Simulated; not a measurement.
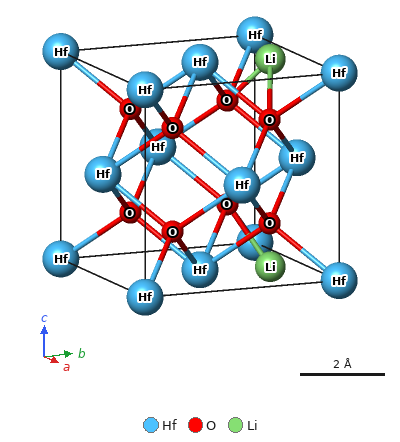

**Figure 1.** The structure (ball-and-stick view of the cell of the calculation, seen slightly off an axis).

Single-point calculation of LiHf$_{4}$O$_{8}$ (charge +1)

System: LiHf$_{4}$O$_{8}$ (defect cell, 13 atoms in the cell, total charge +1).
Method: DFT PBEsol, scalar-relativistic, plane waves, PAW, PAW set soft_1, no spin polarisation.

The structure derives from an entry of the Crystallography Open Database. Figures and captions count atoms from 1; the log counts them from 0 in places.

The input
```yaml
crystal:
  lattice:
    - [5.0445920069, 0.0, 0.0]
    - [0.0, -5.0445920069, 0.0]
    - [0.0, 0.0, -5.0445920069]
  atoms:
    - { symbol: Hf, position: [0.0, 1.0, 1.0] }
    - { symbol: Hf, position: [0.5, 0.5, 1.0] }
    - { symbol: Hf, position: [0.5, 1.0, 0.5] }
    - { symbol: Hf, position: [0.0, 0.5, 0.5] }
    - { symbol: O, position: [0.25, 0.25, 0.25] }
    - { symbol: O, position: [0.75, 0.75, 0.25] }
    - { symbol: O, position: [0.75, 0.25, 0.75] }
    - { symbol: O, position: [0.25, 0.75, 0.75] }
    - { symbol: O, position: [0.75, 0.75, 0.75] }
    - { symbol: O, position: [0.25, 0.25, 0.75] }
    - { symbol: O, position: [0.25, 0.75, 0.25] }
    - { symbol: O, position: [0.75, 0.25, 0.25] }
    - { symbol: Li, position: [1.3749857925, 0.9166808742, 0.9583475409] }
total_charge: 1
basis:
  ecutwfc: 420
kpoints:
  mp_grid: { grid: [4, 4, 4] }
hamiltonian:
  xc: pbesol
  pseudopotentials: { kind: paw, paw: { folder: soft_1 } }
scf:
  occupations: { method: gaussian, width: 0.05 }
output:
  forces: true
  stress: true
  eigenvalues: true
  write_density: true
  write_potential: true
  elf: true
  volumetric_format: npy
```

Launched with:
```bash
dft run input.yaml --threads 4 --pin off --max-ram 8192MiB --backend cpu --events-out ev --progress --plain --runs-dir out
```

What the program printed
```
Warning: [file] the record states the generating functional pbe (its physics header spells it `PBE`), which answers neither for hamiltonian.xc's functional nor for the pbesol family's — results may be inconsistent (PPs are generated against a specific XC)
Warning: [file] the record states the generating functional pbe (its physics header spells it `PBE`), which answers neither for hamiltonian.xc's functional nor for the pbesol family's — results may be inconsistent (PPs are generated against a specific XC)
Warning: [file] the record states the generating functional pbe (its physics header spells it `PBE`), which answers neither for hamiltonian.xc's functional nor for the pbesol family's — results may be inconsistent (PPs are generated against a specific XC)
Engine: dft, aarch64-unknown-linux-gnu
Pseudopotentials: kind: paw
Pseudopotential: Hf, paw, valence charge 26, recommended cutoff 420 eV (normal), [file]
Pseudopotential: O, paw, valence charge 6, recommended cutoff 420 eV (normal), [file]
Pseudopotential: Li, paw, valence charge 3, recommended cutoff 420 eV (normal), [file]
Functional definition: PBEsol
  exchange = pbesol_x
  correlation = pbesol_c
Crystal: 13 atoms, lattice volume = 128.374 Å³
Basis set: ecut = 420 eV, 2517 PW (Γ), exchange–correlation on 72×72×72 points (8 copies of the dense FFT grid, shifted against one another)
Bands: 93, of which v1, the nominal top of the filled ones, is band 77 counted from 1 (76 counted from 0)
Symmetry: 1 space group operations
Space group: P1 (ITA 1), of the structure as read, at distance tolerance 5.0e-5 Å
k-points: 36 of 64 (time reversal used)
Non-local potential: Hf, projectors of the file, l = 0: 3, l = 1: 2, l = 2: 2, l = 3: 3
Non-local potential: O, projectors of the file, l = 0: 2, l = 1: 2, l = 2: 1
Non-local potential: Li, projectors of the file, l = 0: 3, l = 1: 2, l = 2: 1
PAW form: soft (Blöchl's): semilocal exchange-correlation on the pseudo side does not see the compensation charge
PAW frozen core: Hf, regenerated for the run's functional, and the local potential with it (the file was generated under x = pbe(κ = 0.804, μ = 0.2195149727645171), c = pbe(β = 0.06672455060314922))
PAW frozen core: O, regenerated for the run's functional, and the local potential with it (the file was generated under x = pbe(κ = 0.804, μ = 0.2195149727645171), c = pbe(β = 0.06672455060314922))
PAW one-centre angular grid: Hf, 590 points (default); XC on 64 Gauss nodes
PAW one-centre angular grid: O, 110 points (default); XC on 64 Gauss nodes
PAW one-centre angular grid: Li, 110 points (default); XC on 64 Gauss nodes
Initial density: superposition of atomic densities (chi_scale 0.1, normalization cell, long waves kept (reshape's long-wave potential 0.01 eV rms))
Initial wavefunctions: pseudopotential atomic-orbital guess
Functional: x = pbesol(κ = 0.804, μ = 0.12345679012345678), c = pbesol(β = 0.046)
SCF iter   1: F=—  HF=-67129.301786 eV  |F-HF|=—  |Δ(HF+E_count)|=         —  Δρ=1.41e-1  dr2=2.49e1  ethr=3.10e-3  ⟨swp⟩=6.0  Hψ=11084  notcnv=0  defer=42
preconditioner: auto → Resta (q_TF=auto, 2.812 Å⁻¹)  ε∞=4.9  [insulator: Δε(μ)=1.015 eV  Ē_g=19.908 eV  σ=0.050 eV  W_gap=1.00  n_scr=56 (ndim 8)  ℏωp=39.3 eV  f_vac=0.000  D(μ)=0.00/eV (n_scr^D=0)  ε∞_Penn≈4.9]
SCF iter   2: F=—  HF=-67122.491503 eV  |F-HF|=—  |Δ(HF+E_count)|=    6.81e0  Δρ=5.89e-2  dr2=4.38e0  ethr=3.10e-3  ⟨swp⟩=3.0  Hψ=7194  notcnv=0  defer=291
SCF iter   3: F=—  HF=-67120.787061 eV  |F-HF|=—  |Δ(HF+E_count)|=    1.70e0  Δρ=3.00e-2  dr2=1.29e0  ethr=2.85e-3  ⟨swp⟩=2.0  Hψ=5732  notcnv=0  defer=291
SCF iter   4: F=—  HF=-67120.468158 eV  |F-HF|=—  |Δ(HF+E_count)|=   3.19e-1  Δρ=1.14e-2  dr2=1.21e-1  ethr=8.39e-4  ⟨swp⟩=3.0  Hψ=6594  notcnv=0  defer=291
SCF iter   5: F=—  HF=-67120.536879 eV  |F-HF|=—  |Δ(HF+E_count)|=   6.87e-2  Δρ=5.76e-3  dr2=4.26e-2  ethr=7.88e-5  ⟨swp⟩=2.1  Hψ=5583  notcnv=0  defer=291
SCF iter   6: F=—  HF=-67120.512252 eV  |F-HF|=—  |Δ(HF+E_count)|=   2.46e-2  Δρ=1.41e-3  dr2=2.51e-3  ethr=2.77e-5  ⟨swp⟩=2.1  Hψ=6421  notcnv=0  defer=291
SCF iter   7: F=—  HF=-67120.515027 eV  |F-HF|=—  |Δ(HF+E_count)|=   2.78e-3  Δρ=7.74e-4  dr2=7.71e-4  ethr=1.63e-6  ⟨swp⟩=2.0  Hψ=5890  notcnv=0  defer=291
SCF iter   8: F=—  HF=-67120.515697 eV  |F-HF|=—  |Δ(HF+E_count)|=   6.69e-4  Δρ=6.61e-4  dr2=4.42e-4  ethr=5.01e-7  ⟨swp⟩=2.0  Hψ=5847  notcnv=0  defer=291
SCF iter   9: F=—  HF=-67120.515642 eV  |F-HF|=—  |Δ(HF+E_count)|=   5.44e-5  Δρ=1.07e-4  dr2=1.29e-5  ethr=2.87e-7  ⟨swp⟩=2.0  Hψ=5310  notcnv=0  defer=291
SCF iter  10: F=—  HF=-67120.515256 eV  |F-HF|=—  |Δ(HF+E_count)|=   3.86e-4  Δρ=5.08e-5  dr2=2.67e-6  ethr=8.40e-9  ⟨swp⟩=2.2  Hψ=5878  notcnv=0  defer=291
SCF iter  11: F=—  HF=-67120.515257 eV  |F-HF|=—  |Δ(HF+E_count)|=   7.53e-7  Δρ=1.81e-5  dr2=3.36e-7  ethr=1.73e-9  ⟨swp⟩=2.8  Hψ=5887  notcnv=0  defer=291
SCF iter  12: F=-67120.515257 eV  HF=-67120.515257 eV  |F-HF|=4.19e-9  |Δ(HF+E_count)|=   2.74e-7  Δρ=7.36e-6  dr2=5.66e-8  ethr=6.49e-11  ⟨swp⟩=20.5  Hψ=34984  notcnv=0
SCF 1 converged in 12 iterations: F = -67120.515257 eV  dr2 = 5.66e-8
  Residual-converged pass: ⟨swp⟩=1.0  Hψ=3492  notcnv=0  max |occ|·‖R‖ = 7.1e-9 eV (tolerance 1.0e-8 eV)  dr2=5.66e-8  dr2_onsite=9.53e-9  max |Δocc| = 0.0e0
  greatest PAW one-centre occupation: 1.001 electrons in one spin orbital (limit 2), on the Li atom at site 12 (counted from 0), in its partial waves of l = 0
```

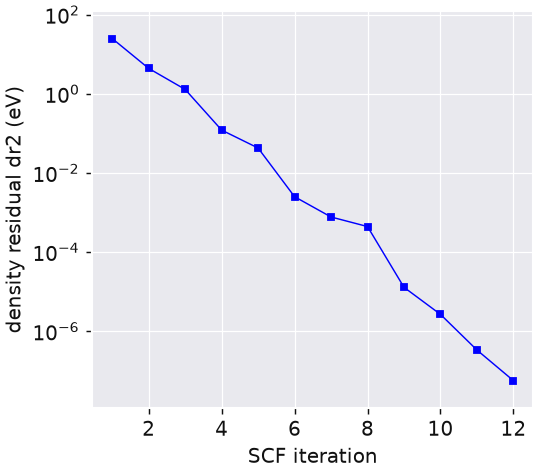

**Figure 2.** Convergence of the self-consistent field: density residual dr2 against the SCF iteration. The residual falls at every step.

```
SCF converged after 12 iterations
Free energy (F): -67120.515257 eV
Harris-Foulkes:  -67120.515257 eV  (|F-HF|=4.19e-9)
Internal energy: -67120.515257 eV  (E = F + TS)
E sigma→0 (E₀):  -67120.515257 eV
Fermi energy:    16.891744 eV
--- Per-component energies (eV) ---
  E_band       = 62.314244
  E_kinetic    = 2982.225473
  E_local      = -27552.569897  (includes V_loc(G=0)·N_el)
  E_nonlocal   = 685.013654
  E_hartree    = 13158.365363
  E_xc         = -1627.151916
  E_vxc        = -1749.124322  (∫ρ·V_xc dr)
  E_paw        = -31590.936881  (= ΣΔE_a)
  E_vpaw       = -619.970304  (= ΣTr[D̂ρ^β])
  E_aug_tail   = 0.007135  (compensation charges beyond the density's cutoff)
  E_ewald      = -23180.754717
  E_core_change = 5.286528  (= ΣΔE_core)
  E_smearing   = -0.000000  (= −TS)
  E_closure    = -0.000000  (closes the sum)
  E_deformation_potential = 25.206982  (in the stress; not in F)
  Σ components = -67120.515257   (vs F -67120.515257, Δ=0.00e0)
--- Forces (eV/Å), atoms counted from 1 ---
  atom   1  Hf    -6.54599196    -1.93256180    -0.99566867
  atom   2  Hf     1.76035362     3.51113063    -0.63597041
  atom   3  Hf     1.32635313    -0.93153109     1.55144331
  atom   4  Hf    -0.75766238     0.56319300     0.31095525
  atom   5  O      0.22767657     0.42061497     0.40168863
  atom   6  O     -0.25917924    -0.22400083     0.29890215
  atom   7  O     -0.16202646     0.21126544    -0.19556749
  atom   8  O     -1.55081373     2.07817866     2.47401888
  atom   9  O     -0.47006660    -0.36349874    -0.41194784
  atom  10  O      0.36778860     0.70061353    -0.50649654
  atom  11  O      0.23472639    -0.25185390     0.48540094
  atom  12  O     -0.11586163     0.18369296     0.20082147
  atom  13  Li     5.94476681    -3.96523690    -2.97756268
  max |Σ_I F_I| component: 6.31e-5 eV/Å
--- Stress (GPa, compression-positive) ---
       21.793922       2.134249      -0.390791
        2.134250      17.477555       2.234396
       -0.390791       2.234396      15.813185
  P = ⅓ Tr σ = 18.3616 GPa (183.616 kbar)
--- Band table (eV; the first three rows and the last of 36) ---
  k-point 0: bands = ["-45.6296", "-45.4368", "-45.3840", "-45.3623", "-29.9444", "-14.6898", "-14.5478", "-14.5199", "-14.2754", "-14.1847", "-14.1556", "-14.1164", "-14.0979", "-14.0456", "-13.9597", "-13.9418", "-13.9383", "-3.4517", "-2.0929", "-1.8121", "-1.6390", "-1.1432", "-1.1048", "-1.0974", "-0.4390", "4.4872", "4.5053", "4.5064", "4.5534", "4.5715", "4.6006", "4.6031", "4.6943", "4.7008", "4.7029", "4.7282", "4.7337", "4.7456", "4.7511", "4.7559", "4.7615", "4.7675", "4.7697", "4.7721", "4.7729", "4.7736", "4.7993", "4.8012", "4.8027", "4.8098", "4.8263", "4.8272", "4.9838", "8.6496", "8.6929", "8.7670", "9.6402", "9.6968", "9.7560", "11.5872", "11.6224", "11.7555", "11.8578", "11.8746", "11.9248", "13.3271", "13.5720", "13.6372", "13.7375", "13.7619", "13.7957", "14.7428", "14.7480", "14.7717", "15.2517", "15.4113", "15.4319", "18.3516", "18.8333", "19.1645", "19.2862", "19.3305", "20.6244", "20.8266", "21.0637", "21.2874", "22.0228", "22.0518", "22.1440", "23.4701", "23.5548", "23.6429", "23.6675"]
  k-point 1: bands = ["-45.6294", "-45.4363", "-45.3845", "-45.3625", "-29.9448", "-14.6663", "-14.5054", "-14.4519", "-14.2603", "-14.1903", "-14.1678", "-14.1514", "-14.1050", "-14.0698", "-14.0249", "-13.9533", "-13.9499", "-3.1813", "-2.0939", "-1.7424", "-1.5734", "-1.3627", "-1.1990", "-1.1203", "-0.6243", "4.4879", "4.5033", "4.5062", "4.5537", "4.5721", "4.6009", "4.6022", "4.6964", "4.7021", "4.7060", "4.7306", "4.7426", "4.7501", "4.7532", "4.7546", "4.7604", "4.7644", "4.7665", "4.7711", "4.7719", "4.7734", "4.7813", "4.7975", "4.7993", "4.8077", "4.8241", "4.8247", "4.9235", "8.9755", "9.0515", "9.3884", "9.8724", "9.9314", "10.3302", "11.0882", "11.2168", "11.3040", "11.3406", "12.0230", "12.0965", "12.8588", "13.4461", "13.6000", "13.6643", "13.7025", "14.1377", "14.1499", "14.3095", "14.7733", "14.7846", "15.2299", "15.3202", "18.6091", "19.1726", "19.5646", "19.6551", "19.7002", "20.4431", "20.7931", "20.9140", "21.9967", "22.1762", "22.2323", "22.9431", "23.1796", "23.2061", "23.5570", "23.7415"]
  k-point 2: bands = ["-45.6293", "-45.4359", "-45.3849", "-45.3626", "-29.9451", "-14.6403", "-14.4465", "-14.3166", "-14.2583", "-14.2255", "-14.2208", "-14.1996", "-14.1138", "-14.0896", "-14.0822", "-13.9683", "-13.9584", "-2.6196", "-2.4135", "-1.7489", "-1.5018", "-1.4672", "-1.2877", "-1.0431", "-0.9269", "4.4886", "4.5006", "4.5067", "4.5539", "4.5726", "4.5999", "4.6027", "4.6986", "4.7037", "4.7093", "4.7338", "4.7499", "4.7526", "4.7541", "4.7551", "4.7606", "4.7627", "4.7663", "4.7695", "4.7696", "4.7701", "4.7793", "4.7937", "4.7968", "4.8057", "4.8213", "4.8225", "4.8571", "9.5253", "9.7665", "10.1219", "10.1579", "10.4521", "10.5085", "10.6347", "10.6480", "11.0817", "11.2403", "11.8276", "12.0996", "12.6608", "12.7340", "12.8054", "12.8399", "13.7275", "13.7642", "14.5443", "14.5510", "14.6984", "14.7294", "15.1385", "15.2254", "18.8842", "19.5080", "19.9348", "20.1416", "20.1659", "20.3408", "20.5002", "20.6109", "22.4320", "22.5117", "22.5775", "22.5939", "23.0464", "23.6153", "23.6402", "23.9128"]
  k-point 35: bands = ["-45.6290", "-45.4360", "-45.3836", "-45.3638", "-29.9470", "-14.6942", "-14.4775", "-14.4665", "-14.4001", "-14.3399", "-14.1239", "-14.0667", "-14.0541", "-13.9796", "-13.9758", "-13.9527", "-13.9418", "-2.5523", "-2.3382", "-2.2001", "-2.1305", "-1.0286", "-1.0181", "-1.0038", "-0.9893", "4.4879", "4.5046", "4.5062", "4.5533", "4.5744", "4.6015", "4.6045", "4.6932", "4.7003", "4.7059", "4.7311", "4.7378", "4.7483", "4.7506", "4.7611", "4.7659", "4.7661", "4.7696", "4.7699", "4.7807", "4.7851", "4.7993", "4.8031", "4.8039", "4.8095", "4.8241", "4.8269", "4.8344", "10.3996", "10.5489", "10.6726", "10.7359", "10.8205", "10.9074", "10.9766", "10.9975", "11.8826", "11.9906", "12.0945", "12.2101", "12.6443", "12.6761", "12.6909", "12.7240", "13.3113", "13.3263", "13.4039", "13.5121", "13.5179", "13.5791", "13.5919", "13.6124", "18.9083", "19.4922", "19.7823", "20.0224", "20.1033", "20.1250", "20.1696", "20.1827", "22.3476", "22.3698", "22.4925", "22.6121", "23.7388", "24.5270", "24.5287", "24.5493"]
```

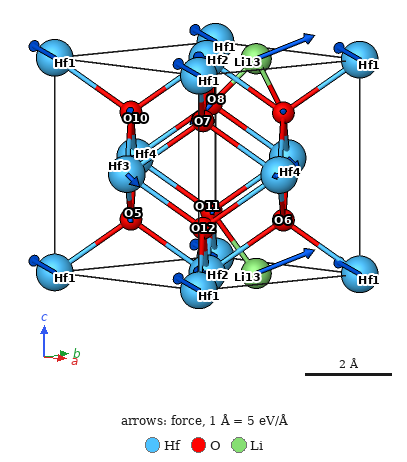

**Figure 3.** Forces on the atoms as blue arrows (ball-and-stick view of the cell of the calculation, seen at an oblique angle; atoms are numbered from 1 in the order of the input); the smallest are left out. The largest act on Li13 (7.74 eV/Å); Hf1 (6.90 eV/Å); Hf2 (3.98 eV/Å); O8 (3.58 eV/Å). The geometry is not a stationary point of this energy.

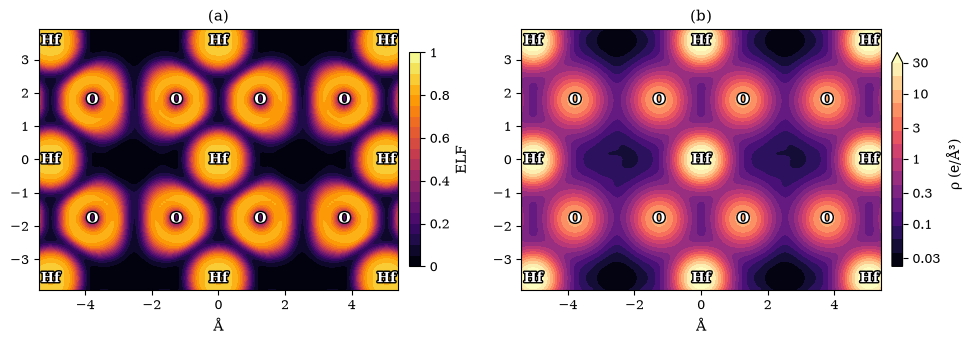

**Figure 4.** (a) ELF; (b) valence charge density (pseudo) on the (110) plane of the calculation cell. Atoms in the plane: Hf and O. Hf–O (2.18 Å): the density is about 0.56 e/Å³ at the midpoint; the ELF peaks at about 0.85 in the valence shell of O, 0.6 Å from its nucleus, and drops to about 0.15 between the two atoms. Away from the nuclei the density in this plane falls to 0.02 e/Å³ at its lowest. The strong features right at Hf lie inside the PAW spheres (semicore, d or f shells) and say nothing about bonding. The fields are those of the smooth PAW valence density.

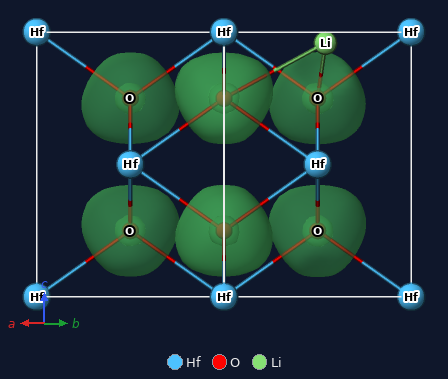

**Figure 5.** Isosurface of the ELF at 0.6 (green), seen along [110]. Core shells and regions of very low density are left out. Sticks mark near contacts. The outline is the calculation cell. Along the contacts the grid gives the following. Li–O (1.49 Å): the ELF is about 0.65 at the midpoint. Hf–O (2.18 Å): the ELF peaks at about 0.85 in the valence shell of O, 0.6 Å from its nucleus, and drops to about 0.20 between the two atoms.

Results in brief

```json
{"quantity": "outcome", "value": "converged"}
{"quantity": "electrons treated", "value": "154"}
{"quantity": "free energy", "value": "−67120.5153 eV"}
{"quantity": "Fermi energy", "value": "16.892 eV"}
{"quantity": "gap on the k-point mesh", "value": "2.92 eV"}
{"quantity": "pressure", "value": "18.36 GPa"}
{"quantity": "largest force (length of the vector)", "value": "7.741 eV/Å"}
{"quantity": "hardware", "value": "4 threads of Arm Neoverse V1, 24 GiB of memory available, shared host"}
{"quantity": "wall time", "value": "25 s (CPU time 96 s)"}
{"quantity": "peak memory", "value": "0.7 GiB"}
```

Notes

Warnings of the run: the PAW datasets were made with another functional. Spin–orbit coupling is left out, which matters for Hf.
